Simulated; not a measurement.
# How MgS expands on heating

Niningerite (MgS, space group Fm3̄m, No. 225), a = 5.182 Å. Computed with PBEsol phonons in the quasi-harmonic approximation.

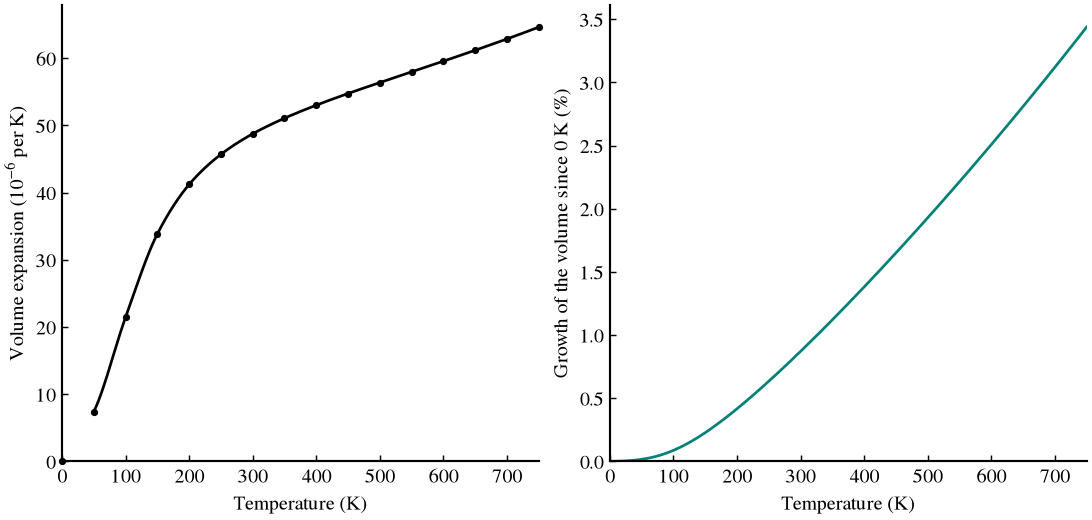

At 300 K the volume grows by 48.7 × 10⁻⁶ per kelvin, which is 16.2 × 10⁻⁶ for a length. From 0 to 750 K the volume grows by 3.44 % in all. These are quasi-harmonic values: phonons at several volumes, no other anharmonic effects.

Measured cost of this study's runs, whether or not they are used above (unnamed code, PBEsol, MgS, 2 atoms), all on 4 threads of Arm Neoverse V2, shared host:

| run | k-mesh | cutoff | q-mesh | runs | wall time |
| --- | --- | --- | --- | --- | --- |
| SCF | 6×6×6 | 420 eV | – | 1 | 0.73 s |
| cell relaxation | 8×8×8 | 420 eV | – | 2 | 0.6 to 1.1 s each |
| DFPT phonons and thermal expansion | 8×8×8 | 487.2 eV | 2×2×2 | 1 | 60 s |
